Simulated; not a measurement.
# Collinear magnetic orders of EuAl2Ge2

Does EuAl2Ge2 prefer parallel or opposed moments?

Calculated with an electronic-structure code; PBEsol with U = 6 eV on Eu f; plane-wave spin-polarised DFT, collinear, default PAW files, self-consistent single point.

**What experiment says.**

“Anisotropic magnetism and electronic structure of trigonal EuAl2Ge2 single crystals” (2023, arxiv:2301.09613) reports for EuAl2Ge2, trigonal CaAl2Si2-type, by isothermal magnetization (flux-grown single crystal, 2 K): moment (saturation moment per Eu) 7 ± 0.5 μB [field-saturated moment from magnetization, not the zero-field ordered moment].

## 1. Set-up

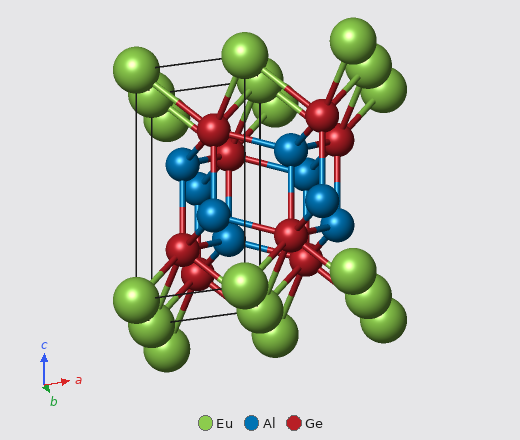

The cell as given, from a free direction (europium green, aluminium blue, germanium red). 2×2×1 cells are drawn. Bonds to atoms that aren't drawn are left out. Some periodic images of atoms are drawn too.

## 2. Start 1: ferro +

The first start has every moment pointing the same way.

input.yaml reads:

```yaml
crystal:
  lattice:
    - [4.214, 0.0, 0.0]
    - [-2.107, 3.6494310515, 0.0]
    - [0.0, 0.0, 7.32]
  atoms:
    - { symbol: Eu, position: [0.0, 0.0, 0.0], spin: 7.0 }
    - { symbol: Al, position: [0.3333333333, 0.6666666667, 0.6383] }
    - { symbol: Al, position: [0.6666666667, 0.3333333333, 0.3617] }
    - { symbol: Ge, position: [0.3333333333, 0.6666666667, 0.2684] }
    - { symbol: Ge, position: [0.6666666667, 0.3333333333, 0.7316] }
magnetization:
  spin_polarized: true
kpoints:
  mp_grid: { grid: [10, 10, 6] }
hamiltonian:
  xc: pbesol
  hubbard:
    sites: [{ species: Eu, l: f, u_eff: 6.0 }]
    projectors: ortho-atomic
scf:
  occupations: { method: fermi_dirac, width: 0.15 }
  lower_state_search: "off"
checkpoint:
  write: ground.run
  compress: false
  write_wavefunctions: false
  write_every: 100000
output:
  write_density: true
  write_potential: true
  elf: true
  volumetric_format: npy
```

Launch:

```bash
$ dft run input.yaml --threads 4 --pin off --max-ram 8192MiB --backend cpu --events-out ev --progress --plain --runs-dir out
```

Numbers of over 12 decimals in the logs are rounded to 6 here.

The program printed:

```text
band count auto-derived: 36, from the close of a first SCF at 35 (N_el = 51.0; filled up to band 26; 35 by the electrons, moments and atoms)
Engine: dft, aarch64-unknown-linux-gnu
Pseudopotentials: kind: paw
Pseudopotential: Eu, paw, valence charge 17, recommended cutoff 420 eV (normal), Eu.paw
Pseudopotential: Al, paw, valence charge 3, recommended cutoff 420 eV (normal), Al.paw
Pseudopotential: Ge, paw, valence charge 14, recommended cutoff 420 eV (normal), Ge.paw
Functional definition: PBEsol
  exchange = pbesol_x
  correlation = pbesol_c
Crystal: 5 atoms, lattice volume = 112.572 Å³
Basis set: ecut = 420 eV, 2203 PW (Γ)
Bands: 35, of which v1, the nominal top of the filled ones, is band 26 counted from 1 (25 counted from 0)
Symmetry: 12 space group operations
Space group: P-3m1 (ITA 164), of the structure as read, at distance tolerance 4.8e-5 Å
Magnetic group: BNS 164.85 (UNI 1315), of the structure as read, at distance tolerance 4.8e-5 Å
k-points: 72 of 600
Non-local potential: Eu, projectors of the file, l = 0: 3, l = 1: 2, l = 2: 2, l = 3: 3
Non-local potential: Al, projectors of the file, l = 0: 2, l = 1: 2, l = 2: 1
Non-local potential: Ge, projectors of the file, l = 0: 2, l = 1: 2, l = 2: 3, l = 3: 1
PAW form: soft (Blöchl's): semilocal exchange-correlation on the pseudo side does not see the compensation charge
PAW frozen core: Eu, regenerated for the run's functional, and the local potential with it (the file was generated under x = pbe(κ = 0.804, μ = 0.219515), c = pbe(β = 0.066725))
PAW frozen core: Al, regenerated for the run's functional, and the local potential with it (the file was generated under x = pbe(κ = 0.804, μ = 0.219515), c = pbe(β = 0.066725))
PAW frozen core: Ge, regenerated for the run's functional, and the local potential with it (the file was generated under x = pbe(κ = 0.804, μ = 0.219515), c = pbe(β = 0.066725))
PAW one-centre angular grid: Eu, 590 points (default); XC on 64 Gauss nodes
PAW one-centre angular grid: Al, 110 points (default); XC on 64 Gauss nodes
PAW one-centre angular grid: Ge, 590 points (default); XC on 64 Gauss nodes
Initial density: superposition of atomic densities (chi_scale 0.1, normalization cell)
Starting moments: Σ|m| = 7 μB on 1 of 5 sites
Initial wavefunctions: pseudopotential atomic-orbital guess
Functional: x = pbesol(κ = 0.804, μ = 0.123457), c = pbesol(β = 0.046)
SCF iter   1: F=—  HF=-18220.946286 eV  |F-HF|=—  |Δ(HF+E_count)|=         —  Δρ=1.94e-1 (↑1.94e-1 ↓1.47e-1)  dr2=4.25e0  dr2_m=2.96e1  M=7.141 μB ∫|m|=7.554 μB  β_m=1.00  ethr=3.10e-3  ⟨swp⟩=6.2  Hψ=21261  notcnv=0
preconditioner: auto → Kerker (q_TF=auto, 2.391 Å⁻¹)  [metal: Δε(μ)=0.014 eV  Ē_g=17.462 eV  σ=0.150 eV  W_gap=0.02  n_scr=22 (ndim 8)  ℏωp=24.5 eV  f_vac=0.000  D(μ)=0.73/eV (n_scr^D=2)]
spin=Collinear: Kerker preconditioning applied to the charge; magnetization (m = ρ↑ − ρ↓) channel mixes plain (no charge-response kernel on spin).
SCF iter   2: F=—  HF=-18213.587332 eV  |F-HF|=—  |Δ(HF+E_count)|=    7.36e0  Δρ=3.58e-2 (↑3.58e-2 ↓1.82e-2)  dr2=1.66e0  dr2_m=5.58e-1  M=7.041 μB ∫|m|=7.356 μB  β_m=1.00  ethr=3.10e-3  ⟨swp⟩=3.3  Hψ=13658  notcnv=0  defer=220
SCF iter   3: F=—  HF=-18216.106284 eV  |F-HF|=—  |Δ(HF+E_count)|=    2.52e0  Δρ=8.19e-3 (↑8.19e-3 ↓6.93e-3)  dr2=4.41e-1  dr2_m=4.33e-3  M=7.020 μB ∫|m|=7.262 μB  β_m=1.00  ethr=3.10e-3  ⟨swp⟩=3.7  Hψ=10611  notcnv=0  defer=198
SCF iter   4: F=—  HF=-18218.816572 eV  |F-HF|=—  |Δ(HF+E_count)|=    2.71e0  Δρ=5.74e-3 (↑5.74e-3 ↓2.92e-3)  dr2=3.15e-2  dr2_m=1.05e-2  M=7.016 μB ∫|m|=7.229 μB  β_m=0.30  ethr=8.64e-4  ⟨swp⟩=3.0  Hψ=11077  notcnv=0  defer=181
SCF iter   5: F=—  HF=-18221.030275 eV  |F-HF|=—  |Δ(HF+E_count)|=    2.21e0  Δρ=4.41e-3 (↑1.79e-3 ↓4.41e-3)  dr2=2.31e-2  dr2_m=7.31e-3  M=7.021 μB ∫|m|=7.227 μB  β_m=1.00  ethr=6.19e-5  ⟨swp⟩=2.5  Hψ=10969  notcnv=0  defer=175
SCF iter   6: F=—  HF=-18221.810554 eV  |F-HF|=—  |Δ(HF+E_count)|=   7.80e-1  Δρ=9.06e-3 (↑9.06e-3 ↓9.62e-4)  dr2=6.74e-2  dr2_m=2.43e-2  M=7.001 μB ∫|m|=7.192 μB  β_m=0.30  ethr=4.52e-5  ⟨swp⟩=2.6  Hψ=10648  notcnv=0  defer=174
SCF iter   7: F=—  HF=-18222.110140 eV  |F-HF|=—  |Δ(HF+E_count)|=   3.00e-1  Δρ=1.54e-3 (↑1.33e-3 ↓1.54e-3)  dr2=1.74e-3  dr2_m=1.64e-3  M=7.017 μB ∫|m|=7.213 μB  β_m=1.00  ethr=4.52e-5  ⟨swp⟩=2.3  Hψ=9114  notcnv=0  defer=173
SCF iter   8: F=—  HF=-18222.261929 eV  |F-HF|=—  |Δ(HF+E_count)|=   1.52e-1  Δρ=1.09e-3 (↑1.09e-3 ↓6.53e-4)  dr2=1.48e-3  dr2_m=2.40e-4  M=7.018 μB ∫|m|=7.213 μB  β_m=1.00  ethr=3.40e-6  ⟨swp⟩=2.0  Hψ=9097  notcnv=0  defer=172
SCF iter   9: F=—  HF=-18222.323784 eV  |F-HF|=—  |Δ(HF+E_count)|=   6.19e-2  Δρ=3.74e-4 (↑3.69e-4 ↓3.74e-4)  dr2=4.19e-4  dr2_m=2.86e-5  M=7.018 μB ∫|m|=7.212 μB  β_m=1.00  ethr=2.90e-6  ⟨swp⟩=2.1  Hψ=8599  notcnv=0  defer=169
SCF iter  10: F=—  HF=-18222.353611 eV  |F-HF|=—  |Δ(HF+E_count)|=   2.98e-2  Δρ=6.55e-4 (↑6.55e-4 ↓1.37e-4)  dr2=2.21e-4  dr2_m=1.59e-4  M=7.017 μB ∫|m|=7.209 μB  β_m=0.30  ethr=8.22e-7  ⟨swp⟩=2.0  Hψ=8657  notcnv=0  defer=168
[...]
Mixer restart at iter 11: flushing history
spin-set hold released at iteration 11 (settled: charge residual and site-moment steps within their bounds): the magnetisation degrees of freedom join the quasi-Newton model from the next iteration; the mixer history was flushed
SCF iter  12: F=—  HF=-18222.375413 eV  |F-HF|=—  |Δ(HF+E_count)|=   7.34e-3  Δρ=2.22e-4 (↑1.75e-4 ↓2.22e-4)  dr2=1.32e-5  dr2_m=3.99e-5  M=7.018 μB ∫|m|=7.210 μB  β_m=0.65  ethr=1.76e-8  ⟨swp⟩=3.0  Hψ=10924  notcnv=0  defer=168
SCF iter  13: F=—  HF=-18222.382958 eV  |F-HF|=—  |Δ(HF+E_count)|=   7.55e-3  Δρ=4.98e-4 (↑4.98e-4 ↓8.67e-5)  dr2=1.51e-4  dr2_m=8.76e-5  M=7.017 μB ∫|m|=7.208 μB  β_m=0.53  ethr=1.76e-8  ⟨swp⟩=3.0  Hψ=12418  notcnv=0  defer=168
SCF iter  14: F=—  HF=-18222.382885 eV  |F-HF|=—  |Δ(HF+E_count)|=   7.32e-5  Δρ=1.23e-4 (↑1.23e-4 ↓8.44e-5)  dr2=1.32e-6  dr2_m=1.10e-5  M=7.017 μB ∫|m|=7.209 μB  β_m=0.76  ethr=1.76e-8  ⟨swp⟩=2.5  Hψ=8934  notcnv=0  defer=168
SCF iter  15: F=—  HF=-18222.382892 eV  |F-HF|=—  |Δ(HF+E_count)|=   7.19e-6  Δρ=4.50e-5 (↑4.50e-5 ↓1.53e-5)  dr2=8.83e-7  dr2_m=9.12e-7  M=7.017 μB ∫|m|=7.209 μB  β_m=0.88  ethr=2.60e-9  ⟨swp⟩=2.0  Hψ=8537  notcnv=0  defer=168
SCF iter  16: F=-18222.382892 eV  HF=-18222.382892 eV  |F-HF|=5.33e-8  |Δ(HF+E_count)|=   4.96e-8  Δρ=2.34e-6 (↑2.34e-6 ↓2.22e-6)  dr2=3.36e-8  dr2_m=5.99e-10  M=7.018 μB ∫|m|=7.209 μB  ethr=1.96e-10  ⟨swp⟩=8.4  Hψ=23362  notcnv=0
SCF 1, on 35 bands, converged in 16 iterations: F = -18222.382892 eV; the run's SCF on all bands comes behind
  greatest PAW one-centre occupation: 1.000 electrons in one spin orbital (limit 2), on the Eu atom at site 0 (counted from 0), in its partial waves of l = 0
The result of the SCF on 35 bands, without forces or a stress, told ahead of the SCF on all bands, whose result is the run's:
SCF converged after 16 iterations
Magnetization: 7.0175 μB (29.0088 up, 21.9912 down)
Absolute magnetization: 7.2084 μB (∫|ρ↑−ρ↓|, with the PAW one-centre terms)
Spin contamination: 0.0633 ħ² per cell (⟨S²⟩ above its minimum at these occupations)
Per-site moments (μB) at R_I (Å): [(6.898415, 1.289962), (-0.00869709, 1.042385), (-0.00869709, 1.042385), (-0.021019, 1.042385), (-0.021019, 1.042385)]
Free energy (F): -18222.382892 eV
Harris-Foulkes:  -18222.382892 eV  (|F-HF|=5.33e-8)
Internal energy: -18222.321201 eV  (E = F + TS)
E sigma→0 (E₀):  -18222.352046 eV
Entropy (-TS):   -0.061691 eV (-12.338 meV/atom)
Fermi energy:    8.878948 eV
--- Per-component energies (eV) ---
  E_band       = -293.738223
  E_kinetic    = 620.122011
  E_local      = -7448.735503  (includes V_loc(G=0)·N_el)
  E_nonlocal   = 1342.906742
  E_hartree    = 3232.211232
  E_xc         = -404.376962
  E_vxc        = -389.895793  (∫ρ·V_xc dr)
  E_hubbard    = 0.212024  (on-site DFT+U / exact-exchange correction)
  E_vhub       = -20.418632  (the Hubbard potential's part of the band-sum identity)
  E_paw        = -11158.127838  (= ΣΔE_a)
  E_vpaw       = -862.146020  (= ΣTr[D̂ρ^β])
  E_aug_tail   = 0.000603  (compensation charges beyond the density's cutoff)
  E_ewald      = -4408.994492
  E_core_change = 2.460982  (= ΣΔE_core)
  E_smearing   = -0.061691  (= −TS)
  E_closure    = 0.000000  (closes the sum)
  Σ components = -18222.382892   (vs F -18222.382892, Δ=0.00e0)
--- Band table (eV; the first three rows and the last of 144) ---
  k-point 0 ↑: bands = [... 22 lower, 7.0999, 7.1813, 7.4851, 7.4851, 8.9178, 9.2914, 9.2914, 9.8175, ... 5 higher]
  k-point 1 ↑: bands = [... 22 lower, 7.1013, 7.1813, 7.5803, 7.5803, 8.4291, 9.0617, 9.0617, 9.1694, ... 5 higher]
  k-point 2 ↑: bands = [... 22 lower, 7.1042, 7.1813, 7.4898, 7.8276, 7.8276, 8.6185, 8.6185, 9.1053, ... 5 higher]
  k-point 71 ↓: bands = [... 22 lower, 10.3610, 10.3929, 12.3602, 13.1006, 13.2239, 13.7632, 14.3930, 14.5596, ... 5 higher]
Bands: 36, of which v1, the nominal top of the filled ones, is band 26 counted from 1 (25 counted from 0)
Initial density: handed on by an earlier stage of this run
Starting moments: Σ|m| = 7 μB on 1 of 5 sites; this step starts from the density that it was given
iter 1 solved again at ethr=2.29e-7 eV; its pass at ethr=3.10e-3 eV (dr2=1.17e-4 eV) is discarded
SCF iter   1: F=—  HF=-18222.382892 eV  |F-HF|=—  |Δ(HF+E_count)|=         —  Δρ=2.87e-6 (↑2.87e-6 ↓2.31e-6)  dr2=4.14e-8  dr2_m=5.95e-10  M=7.018 μB ∫|m|=7.209 μB  β_m=0.30  ethr=2.29e-7  ⟨swp⟩=3.6  Hψ=38066  notcnv=0
eigensolver tolerance schedule: the retry pair's looser diagonalisation over-reported the residual by 2815.35 of it (diagonalisation noise at 0.26 of the residual, at the tolerance the schedule requests for it); recorded, not acted on — ethr = c·dr2/N_el stays at c = 1.0e-1
preconditioner: auto → Kerker (q_TF=auto, 2.391 Å⁻¹)  [metal: Δε(μ)=0.003 eV  Ē_g=17.873 eV  σ=0.150 eV  W_gap=0.00  n_scr=22 (ndim 8)  ℏωp=24.5 eV  f_vac=0.004  D(μ)=0.78/eV (n_scr^D=2)]
spin=Collinear: Kerker preconditioning applied to the charge; magnetization (m = ρ↑ − ρ↓) channel mixes plain (no charge-response kernel on spin).
SCF iter   2: F=—  HF=-18222.382892 eV  |F-HF|=—  |Δ(HF+E_count)|=   4.86e-7  Δρ=1.48e-6 (↑1.48e-6 ↓1.20e-6)  dr2=1.93e-8  dr2_m=4.61e-10  M=7.018 μB ∫|m|=7.209 μB  β_m=0.37  ethr=8.12e-11  ⟨swp⟩=8.4  Hψ=22801  notcnv=0
SCF iter   3: F=-18222.382892 eV  HF=-18222.382892 eV  |F-HF|=6.38e-9  |Δ(HF+E_count)|=  5.97e-10  Δρ=9.57e-7 (↑9.57e-7 ↓7.91e-7)  dr2=1.19e-8  dr2_m=1.31e-10  M=7.018 μB ∫|m|=7.209 μB  ethr=3.78e-11  ⟨swp⟩=1.1  Hψ=13133  notcnv=0
SCF 2 converged in 3 iterations: F = -18222.382892 eV  dr2 = 1.19e-8
SCF converged after 19 iterations (16 of them on 35 bands)
Magnetization: 7.0175 μB (29.0088 up, 21.9912 down)
Absolute magnetization: 7.2084 μB (∫|ρ↑−ρ↓|, with the PAW one-centre terms)
Spin contamination: 0.0633 ħ² per cell (⟨S²⟩ above its minimum at these occupations)
Per-site moments (μB) at R_I (Å): [(6.898418, 1.289962), (-0.00869698, 1.042385), (-0.00869698, 1.042385), (-0.021020, 1.042385), (-0.021020, 1.042385)]
Free energy (F): -18222.382892 eV
Harris-Foulkes:  -18222.382892 eV  (|F-HF|=6.38e-9)
Internal energy: -18222.321201 eV  (E = F + TS)
E sigma→0 (E₀):  -18222.352047 eV
Entropy (-TS):   -0.061691 eV (-12.338 meV/atom)
Fermi energy:    8.878935 eV
--- Per-component energies (eV) ---
  E_band       = -293.744934
  E_kinetic    = 620.121334
  E_local      = -7448.742370  (includes V_loc(G=0)·N_el)
  E_nonlocal   = 1342.906095
  E_hartree    = 3232.217016
  E_xc         = -404.376820
  E_vxc        = -389.895582  (∫ρ·V_xc dr)
  E_hubbard    = 0.212019  (on-site DFT+U / exact-exchange correction)
  E_vhub       = -20.418680  (the Hubbard potential's part of the band-sum identity)
  E_paw        = -11158.125568  (= ΣΔE_a)
  E_vpaw       = -862.148366  (= ΣTr[D̂ρ^β])
  E_aug_tail   = 0.000603  (compensation charges beyond the density's cutoff)
  E_ewald      = -4408.994492
  E_core_change = 2.460982  (= ΣΔE_core)
  E_smearing   = -0.061691  (= −TS)
  E_closure    = 0.000000  (closes the sum)
  Σ components = -18222.382892   (vs F -18222.382892, Δ=0.00e0)
--- Band table (eV; the first three rows and the last of 144) ---
  k-point 0 ↑: bands = [... 22 lower, 7.0998, 7.1813, 7.4851, 7.4851, 8.9178, 9.2914, 9.2914, 9.8175, ... 6 higher]
  k-point 1 ↑: bands = [... 22 lower, 7.1013, 7.1812, 7.5803, 7.5803, 8.4291, 9.0617, 9.0617, 9.1694, ... 6 higher]
  k-point 2 ↑: bands = [... 22 lower, 7.1041, 7.1812, 7.4898, 7.8275, 7.8275, 8.6185, 8.6185, 9.1053, ... 6 higher]
  k-point 71 ↓: bands = [... 22 lower, 10.3610, 10.3929, 12.3602, 13.1006, 13.2239, 13.7632, 14.3930, 14.5595, ... 6 higher]
Occupation matrices written to <dir>
```

The job ended after 27 s (4 threads of Arm Neoverse V1, shared host; peak memory 0.82 GiB; 97 s of CPU time).

The column dr2 measures how far the density is from self-consistency, as an energy; F and HF (Harris–Foulkes) agree once it is small.

Site moment by atom:

| atom | site moment (μB) |
| --- | --- |
| Eu1 | 6.90 |
| Al2 | -0.01 |
| Al3 | -0.01 |
| Ge4 | -0.02 |
| Ge5 | -0.02 |

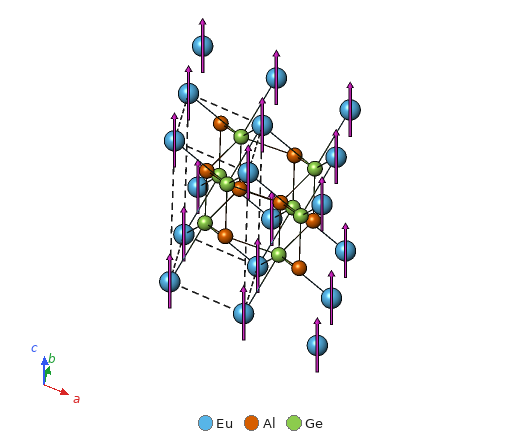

Site moment as arrows, the longest 6.90 μB. Up and down stand for the sign. Arrows give size and sign along the axis of quantisation, drawn up and down the page. Bonds to atoms that aren't drawn are left out. 2×2×1 cells are drawn. Some periodic images of atoms are drawn too.

The run ends ferromagnetic, with moments up to 6.90 μB.

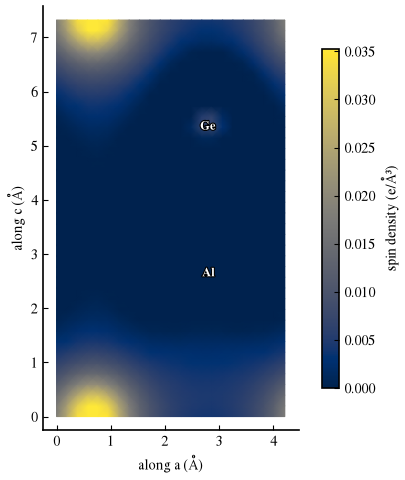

Spin density in the ac plane at fractional y = 0.333, with atoms of Al and Ge within 0.2 Å of it.

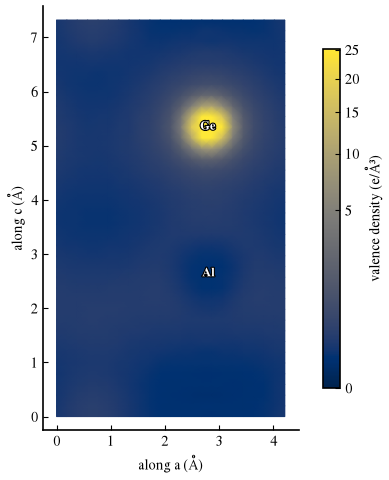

Valence density in the ac plane at fractional y = 0.333, with atoms of Al and Ge within 0.2 Å of it. It is the smooth field of the valence electrons, not physical close to the nuclei. The colour scale is stretched toward low values.

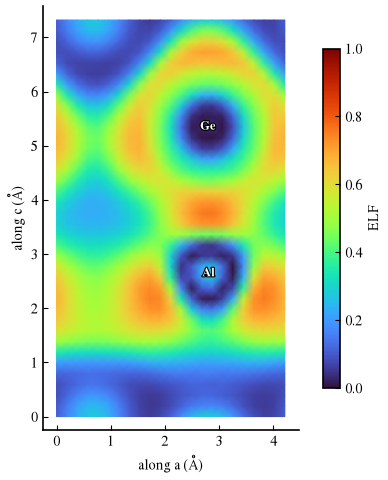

ELF in the ac plane at fractional y = 0.333, with atoms of Al and Ge within 0.2 Å of it. It is the smooth field of the valence electrons, not physical close to the nuclei.

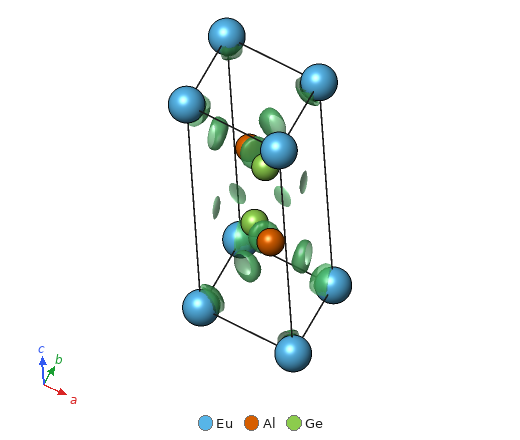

Surface of ELF = 0.78.

[end of part 1 of 2]

[Logs and program files are shortened in this print: banners, set-up blocks, solver, clock and traceback lines can be left out without a mark of their own.]

[Logs are printed without paths, hosts, clocks, repeated set-up lines and the standing remarks that a program may print on its own settings, such as how far it seeks lower states.]

[Hosts, paths, dates, database ids (printed as entryN), source tags and the programs' standing remarks are cut or masked in the printed files.]

[Where a cell is said to come from a database of computed structures, the database is the Materials Project.]
